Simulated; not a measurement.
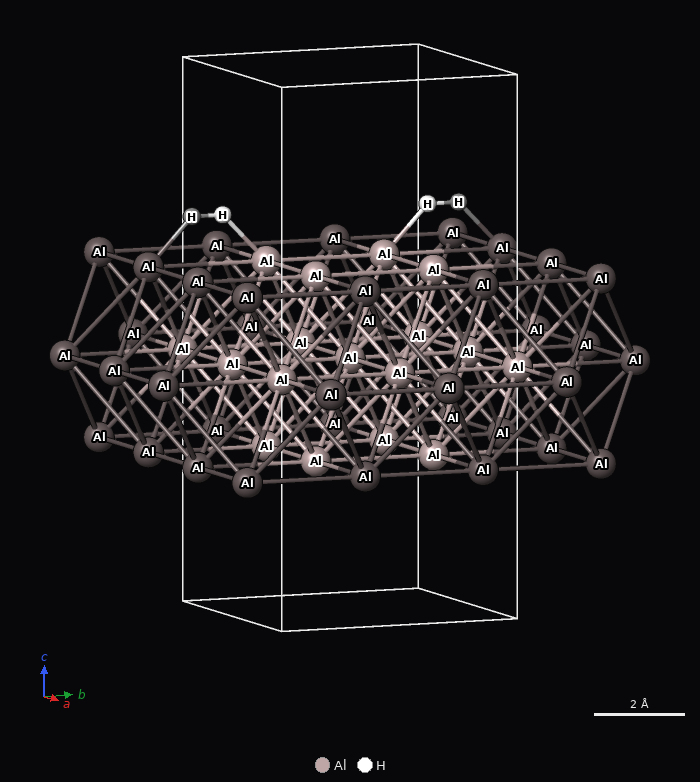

**Figure 1.** The structure (ball-and-stick view of the cell of the calculation, with the vacuum cut short, seen slightly off an axis; neighbours outside the cell are drawn fainter).

# Single-point calculation of Al6H

The run: single-point calculation of Al6H (slab, 14 atoms in the cell). Method and program: DFT PBE, scalar-relativistic, plane waves, PAW, PAW set soft_1, no spin polarisation.

The structure derives from an entry of the Crystallography Open Database. Figures and captions count atoms from 1; the log counts them from 0 in places.

### The input
```yaml
crystal:
  lattice:
    - [5.7135165837, 0.0, 0.0]
    - [0.0, 5.7135165837, 0.0]
    - [0.0, 0.0, 22.1746954317]
  atoms:
    - { symbol: Al, position: [0.25, 0.25, 0.1803857921] }
    - { symbol: Al, position: [0.25, 0.75, 0.1803857921] }
    - { symbol: Al, position: [0.75, 0.25, 0.1803857921] }
    - { symbol: Al, position: [0.75, 0.75, 0.1803857921] }
    - { symbol: Al, position: [0.0, 0.0, 0.2744050922] }
    - { symbol: Al, position: [0.0, 0.5, 0.2744050922] }
    - { symbol: Al, position: [0.5, 0.0, 0.2744050922] }
    - { symbol: Al, position: [0.5, 0.5, 0.2744050922] }
    - { symbol: Al, position: [0.25, 0.25, 0.3686497277] }
    - { symbol: Al, position: [0.25, 0.75, 0.3686497277] }
    - { symbol: Al, position: [0.75, 0.25, 0.3686497277] }
    - { symbol: Al, position: [0.75, 0.75, 0.3686497277] }
    - { symbol: H, position: [0.25, 0.9343661658, 0.417804856] }
    - { symbol: H, position: [0.25, 1.0656338342, 0.417804856] }
basis:
  ecutwfc: 420
kpoints:
  mp_grid: { grid: [5, 5, 1] }
hamiltonian:
  xc: pbe
  pseudopotentials: { kind: paw, paw: { folder: soft_1 } }
scf:
  occupations: { method: gaussian, width: 0.1 }
output:
  forces: true
  eigenvalues: true
  write_density: true
  write_potential: true
  elf: true
  volumetric_format: npy
efield:
  axis: 3
  dipole_correction: true
  ramp_width: 0.04
```

Launch command:
```bash
dft run input.yaml --threads 1 --pin off --max-ram 3072MiB --backend cpu --events-out ev --progress --plain --runs-dir out
```

### What the program printed
```
Engine: dft, aarch64-unknown-linux-gnu
Pseudopotentials: kind: paw
Pseudopotential: Al, paw, valence charge 3, recommended cutoff 420 eV (normal), [file]
Pseudopotential: H, paw, valence charge 1, recommended cutoff 420 eV (normal), [file]
Functional definition: PBE
  parameter kappa = 0.804
  parameter beta = 0.06672455060314922
  exchange = pbe_x(kappa = kappa, mu = beta*pi^2/3)
  correlation = pbe_c(beta = beta)
Crystal: 14 atoms, lattice volume = 723.877 Å³
Basis set: ecut = 420 eV, 14199 PW (Γ), exchange–correlation on 80×80×300 points (8 copies of the dense FFT grid, shifted against one another)
Bands: 33, of which v1, the nominal top of the filled ones, is band 19 counted from 1 (18 counted from 0)
Symmetry: 4 space group operations
Space group: Pmm2 (ITA 25), of the structure as read, at distance tolerance 9.0e-5 Å
k-points: 9 of 25
Non-local potential: Al, projectors of the file, l = 0: 2, l = 1: 2, l = 2: 1
Non-local potential: H, projectors of the file, l = 0: 2, l = 1: 1
PAW form: soft (Blöchl's): semilocal exchange-correlation on the pseudo side does not see the compensation charge
PAW one-centre angular grid: Al, 110 points (default); XC on 64 Gauss nodes
PAW one-centre angular grid: H, 110 points (default); XC on 64 Gauss nodes
Initial density: superposition of atomic densities (neutral atoms: chi_scale 0, normalization atom)
Initial wavefunctions: pseudopotential atomic-orbital guess
Functional: x = pbe(κ = 0.804, μ = 0.2195149727645171), c = pbe(β = 0.06672455060314922)
SCF iter   1: F=—  HF=-6477.885732 eV  |F-HF|=—  |Δ(HF+E_count)|=         —  Δρ=2.22e-2  dr2=9.46e0  ethr=3.10e-3  p=-0.000 e·Å  D=-7.50e-8 V/Å  ΔV_dip=0.00 eV  dr2_dipole=2.36e-1  V_vac-E_F(+/−)=6.20/6.20 eV  ⟨swp⟩=9.6  Hψ=1947  notcnv=0
efield: sawtooth ramp at fractional position 0.7791 (placed from the atoms, in the widest stretch of the axis that holds none; the zero of the levels goes with the place), width 0.0400; the density the first Hamiltonian is built on has a dipole p = -0.000 e·Å; the dipole correction subtracts the counter field D = -7.50e-8 V/Å, which shifts the + side's vacuum level by +0.00 eV against the − side's; the planar-averaged density in the ramp window peaks in size at 3.3e-7 e/Å³
preconditioner: auto → LDOS  [metal: Δε(μ)=0.084 eV  Ē_g=6.227 eV  σ=0.100 eV  W_gap=0.40  n_scr=66 (ndim 8)  ℏωp=8.3 eV  f_vac=0.551  D(μ)=6.18/eV (n_scr^D=28)  β→1.0]
SCF iter   2: F=—  HF=-6475.815826 eV  |F-HF|=—  |Δ(HF+E_count)|=    2.07e0  Δρ=7.78e-3  dr2=9.09e-1  ethr=3.10e-3  p=0.005 e·Å  D=1.21e-3 V/Å  ΔV_dip=-0.03 eV  dr2_dipole=7.91e-2  V_vac-E_F(+/−)=4.26/4.29 eV  ⟨swp⟩=3.6  Hψ=707  notcnv=0  defer=49
SCF iter   3: F=—  HF=-6475.800592 eV  |F-HF|=—  |Δ(HF+E_count)|=   1.52e-2  Δρ=2.11e-3  dr2=2.46e-1  ethr=2.39e-3  p=0.088 e·Å  D=2.20e-2 V/Å  ΔV_dip=-0.49 eV  dr2_dipole=7.25e-2  V_vac-E_F(+/−)=4.07/4.56 eV  ⟨swp⟩=3.0  Hψ=487  notcnv=0  defer=49
SCF iter   4: F=—  HF=-6475.780071 eV  |F-HF|=—  |Δ(HF+E_count)|=   2.05e-2  Δρ=8.32e-4  dr2=2.45e-2  ethr=6.47e-4  p=0.051 e·Å  D=1.28e-2 V/Å  ΔV_dip=-0.28 eV  dr2_dipole=2.07e-3  V_vac-E_F(+/−)=4.10/4.39 eV  ⟨swp⟩=2.0  Hψ=380  notcnv=0  defer=51
SCF iter   5: F=—  HF=-6475.777148 eV  |F-HF|=—  |Δ(HF+E_count)|=   2.92e-3  Δρ=1.96e-4  dr2=6.84e-4  ethr=6.44e-5  p=0.046 e·Å  D=1.16e-2 V/Å  ΔV_dip=-0.26 eV  dr2_dipole=6.68e-5  V_vac-E_F(+/−)=4.06/4.32 eV  ⟨swp⟩=2.4  Hψ=393  notcnv=0  defer=51
SCF iter   6: F=—  HF=-6475.777189 eV  |F-HF|=—  |Δ(HF+E_count)|=   4.04e-5  Δρ=6.30e-5  dr2=1.22e-4  ethr=1.80e-6  p=0.046 e·Å  D=1.16e-2 V/Å  ΔV_dip=-0.26 eV  dr2_dipole=3.70e-5  V_vac-E_F(+/−)=4.05/4.31 eV  ⟨swp⟩=2.4  Hψ=469  notcnv=0  defer=51
SCF iter   7: F=—  HF=-6475.777216 eV  |F-HF|=—  |Δ(HF+E_count)|=   2.71e-5  Δρ=1.80e-5  dr2=4.38e-6  ethr=3.22e-7  p=0.046 e·Å  D=1.14e-2 V/Å  ΔV_dip=-0.25 eV  dr2_dipole=8.91e-7  V_vac-E_F(+/−)=4.05/4.31 eV  ⟨swp⟩=2.4  Hψ=347  notcnv=0  defer=51
SCF iter   8: F=—  HF=-6475.777103 eV  |F-HF|=—  |Δ(HF+E_count)|=   1.13e-4  Δρ=4.64e-6  dr2=2.01e-7  ethr=1.15e-8  p=0.045 e·Å  D=1.13e-2 V/Å  ΔV_dip=-0.25 eV  dr2_dipole=5.41e-10  V_vac-E_F(+/−)=4.05/4.31 eV  ⟨swp⟩=2.2  Hψ=450  notcnv=0  defer=51
SCF iter   9: F=-6475.777104 eV  HF=-6475.777104 eV  |F-HF|=7.33e-8  |Δ(HF+E_count)|=   6.05e-7  Δρ=1.50e-6  dr2=3.85e-8  ethr=2.63e-10  p=0.045 e·Å  D=1.14e-2 V/Å  ΔV_dip=-0.25 eV  dr2_dipole=5.17e-10  V_vac-E_F(+/−)=4.05/4.31 eV  ⟨swp⟩=31.8  Hψ=3355  notcnv=0
SCF 1 converged in 9 iterations: F = -6475.777104 eV  dr2 = 3.85e-8
  greatest PAW one-centre occupation: 0.487 electrons in one spin orbital (limit 2), on the Al atom at site 9 (counted from 0), in its partial waves of l = 0
```

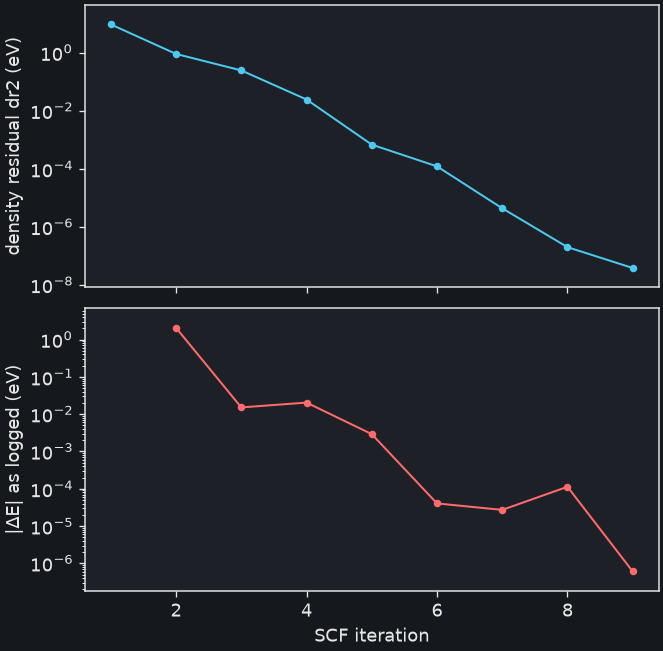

**Figure 2.** Convergence of the self-consistent field: density residual dr2 and size of the energy change against the SCF iteration. The residual falls at every step.

```
WARN: The input density's exchange-correlation potential varies sharply where the density is thin. Do not read a vacuum level from v_tot or v_xc, or from such a field of the output density. On a cell that repeats whose density bears no net charge and no dipole along the vacuum's axis use v_es (v_loc + v_h of the components); under efield.dipole_correction with no amplitude use v_es + v_field, which holds any external_charges[].barrier, or the levels of the report's work_function block, which leave it out; under a non-zero efield.amplitude the vacuum is tilted and has no level; on a cell that repeats and bears such a dipole with no correction it is tilted too, and efield.dipole_correction with no amplitude gives each side of its ramp a level where efield: is served; in a cell that repeats whose density bears a net charge (total_charge, or a fill off its count) it is curved and has none; of a slab under crystal.periodic whose density bears no net charge use v_es, which has a level on each side, short of where the two are joined; of another it falls or rises all the way out and has none; of a slab beside external_charges read slab_vacuum_level instead, which it has where they leave it neutral. The grid or the basis barely resolves most such structure, and the values can differ between equally converged runs; as a rule a tighter scf.convergence.dr2_threshold does not remove it. Where the density itself ripples (under the LDA too) a higher basis.ecutwfc lessens it. The files hold the spikes' plane waves up to the density's cutoff. Files: v_tot and the like, and their columns of v_z.tsv (output.write_potential); v_xc and the like, and their columns of v_comp_z.tsv (output.write_potential_components); where files of the output density stand in their place, no point of their own thin density is over the threshold below, and this is of outcome.potential() and, of a run that writes arrays (npy), the arrays of these names. Measured: with its Gaussian average of σ = 0.25 Å subtracted twice, the exchange-correlation potential is over 0.1 eV at 63 of the grid points where the equally averaged density (valence and model cores) is under 1e-3 e/Å³, and 0.143 eV at the most among them, at an averaged density of 6.2e-9 e/Å³. See output.write_potential in the manual, Limitations
SCF converged after 9 iterations
Free energy (F): -6475.777104 eV
Harris-Foulkes:  -6475.777104 eV  (|F-HF|=7.33e-8)
Internal energy: -6475.759179 eV  (E = F + TS)
E sigma→0 (E₀):  -6475.768142 eV
Entropy (-TS):   -0.017925 eV (-1.280 meV/atom)
Fermi energy:    -0.721612 eV
Dipole field:    D = 0.011335 V/Å  (p = 0.045344 e·Å, saw-weighted, corrected)
Work function:   Φ+ = 4.0536 eV   Φ− = 4.3049 eV
Levels:          The Fermi level and band energies are counted from a zero that moves with the ramp; work functions are not
--- Per-component energies (eV) ---
  E_band       = -191.406459
  E_kinetic    = 281.676824
  E_local      = -7263.932239  (includes V_loc(G=0)·N_el)
  E_nonlocal   = 124.289658
  E_hartree    = 3534.447757
  E_xc         = -459.581197
  E_vxc        = -358.780138  (∫ρ·V_xc dr)
  E_paw        = -5634.042579  (= ΣΔE_a)
  E_vpaw       = -43.719694  (= ΣTr[D̂ρ^β])
  E_aug_tail   = -0.002207  (compensation charges beyond the density's cutoff)
  E_efield     = 0.000257  (sawtooth field / dipole correction)
  E_vefield    = 0.163568  (∫n·V_field dr)
  E_ewald      = 2941.384546
  E_smearing   = -0.017925  (= −TS)
  E_closure    = -0.000000  (closes the sum)
  Σ components = -6475.777104   (vs F -6475.777104, Δ=0.00e0)
--- Forces (eV/Å), atoms counted from 1 ---
  atom   1  Al     0.00000000    -0.04494813     0.04535691
  atom   2  Al     0.00000000     0.04494813     0.04535691
  atom   3  Al     0.00000000     0.09486891    -0.09508235
  atom   4  Al     0.00000000    -0.09486891    -0.09508235
  atom   5  Al     0.09055830     0.00000000     0.21041587
  atom   6  Al     0.00533385     0.00000000    -0.01061115
  atom   7  Al    -0.09055830     0.00000000     0.21041587
  atom   8  Al    -0.00533385     0.00000000    -0.01061115
  atom   9  Al     0.00000000     3.05892369    -2.64724711
  atom  10  Al     0.00000000    -3.05892369    -2.64724711
  atom  11  Al     0.00000000     0.08248585     0.03324702
  atom  12  Al     0.00000000    -0.08248585     0.03324702
  atom  13  H      0.00000000    -2.12016811     2.46392948
  atom  14  H      0.00000000     2.12016811     2.46392948
  max |Σ_I F_I| component: 1.74e-5 eV/Å
--- Band table (eV; the first three rows and the last of 9) ---
  k-point 0: bands = ["-12.4491", "-10.7305", "-8.4802", "-6.6134", "-6.5254", "-6.4667", "-6.3999", "-5.3165", "-4.7784", "-4.4555", "-4.4124", "-3.9929", "-2.8120", "-2.8009", "-2.3726", "-2.3346", "-1.5974", "-1.3576", "-1.2692", "-1.0060", "-0.8836", "-0.8711", "-0.1184", "-0.1140", "0.6329", "0.8581", "0.9999", "1.4863", "2.0465", "2.0591", "2.1393", "2.2446", "2.7774"]
  k-point 1: bands = ["-12.4157", "-10.5772", "-8.3868", "-8.0167", "-6.3507", "-6.2917", "-6.0280", "-5.1215", "-4.6240", "-4.2472", "-4.1466", "-3.7952", "-3.7581", "-3.1651", "-2.6369", "-2.2430", "-1.8138", "-1.8090", "-0.8479", "-0.8103", "-0.5535", "-0.0737", "0.0274", "0.4913", "0.8430", "1.1867", "1.4241", "1.5486", "1.8612", "2.2259", "2.5874", "2.8149", "2.9513"]
  k-point 2: bands = ["-12.3603", "-10.1081", "-9.2657", "-7.9332", "-7.0622", "-5.8244", "-5.7700", "-5.0598", "-4.9106", "-4.7394", "-4.0993", "-3.7487", "-3.4793", "-2.9196", "-2.8884", "-2.4106", "-1.8875", "-1.4510", "-0.6297", "-0.4288", "-0.3617", "0.0706", "0.4478", "0.6114", "1.2708", "1.6989", "1.9227", "2.1087", "2.1446", "2.3106", "2.6965", "2.7113", "3.3159"]
  k-point 8: bands = ["-12.3145", "-9.4368", "-8.6416", "-8.5078", "-7.7287", "-7.2721", "-6.6187", "-6.2194", "-5.5572", "-4.1136", "-3.5828", "-2.9399", "-2.3633", "-1.7886", "-1.7508", "-1.4794", "-1.2213", "-0.8811", "-0.1568", "-0.0877", "0.0743", "0.1842", "0.2316", "0.4062", "1.2217", "1.5621", "1.7488", "1.9174", "2.0034", "2.1180", "2.5168", "2.6742", "3.1571"]
```

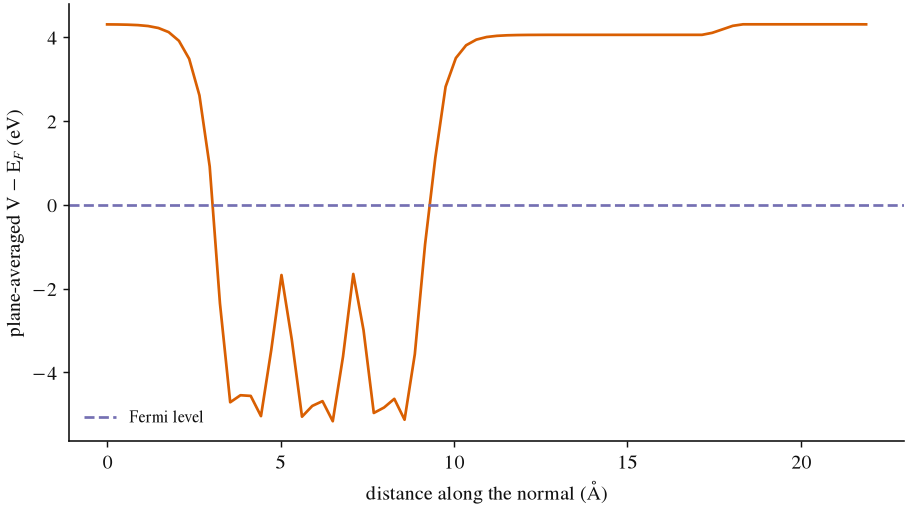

**Figure 3.** Plane average of the electrostatic potential energy of an electron across the cell, from the Fermi level. The vacuum level lies 4.05 eV above the Fermi level on the upper side and 4.30 eV on the lower.

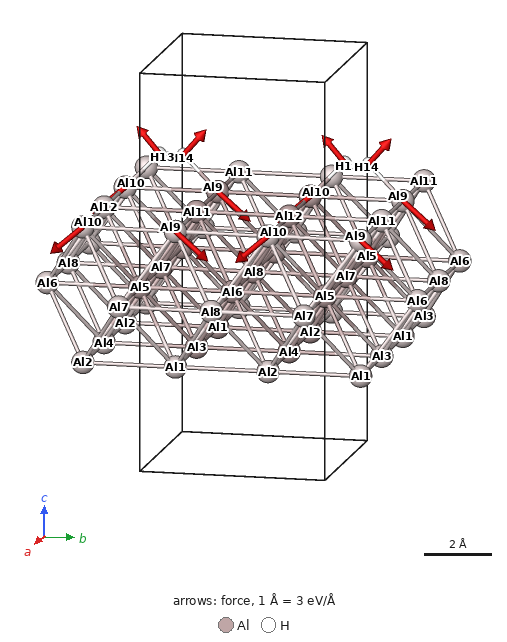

**Figure 4.** Forces on the atoms as red arrows (ball-and-stick view of the cell of the calculation, with the vacuum cut short, seen slightly off an axis; neighbours outside the cell are drawn fainter; atoms are numbered from 1 in the order of the input); the smallest are left out. The largest act on Al9, Al10 (4.05 eV/Å); H13, H14 (3.25 eV/Å). The geometry is not a stationary point of this energy.

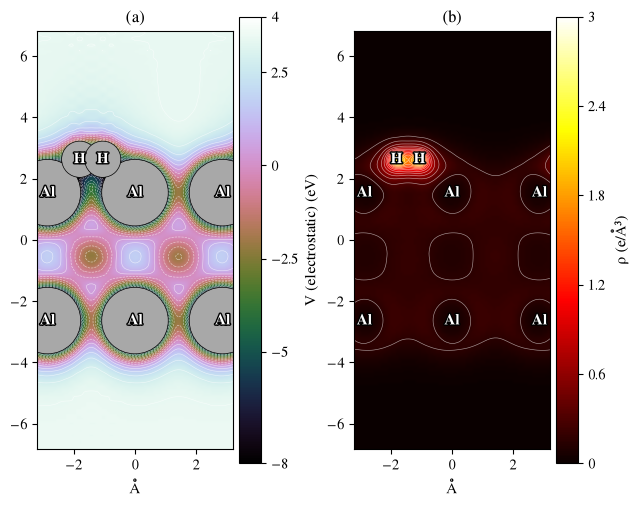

**Figure 5.** (a) electrostatic potential energy of an electron; (b) valence electron density on the (100) plane of the calculation cell, a cut from vacuum to vacuum. Grey discs, where drawn, cover atomic cores. H–H (0.75 Å): ρ is about 1.6 e/Å³ halfway. Al–H (1.52 Å): ρ is about 0.37 e/Å³ halfway. Al–Al (2.86 Å): ρ at the midpoint is about 0.2 e/Å³. The density dies away to nearly zero in the vacuum. In a PAW calculation such maps are meaningful between the atoms, not at the nuclei.

### Results in brief

| quantity | value |
| --- | --- |
| outcome | converged |
| electrons treated | 38 |
| free energy | −6475.7771 eV |
| work function, top face | 4.05 eV |
| work function, bottom face | 4.30 eV |
| Fermi energy | −0.722 eV |
| gap on the k-point mesh | none (metallic) |
| work function (upper face) | 4.05 eV |
| largest force (length of the vector) | 4.045 eV/Å |
| hardware | 1 thread of Arm Neoverse N1, 98 GiB of memory available, shared host |
| wall time | 48 s |
| peak memory | 0.67 GiB |

Warnings of the run: the exchange-correlation potential is rough where the density is thin.
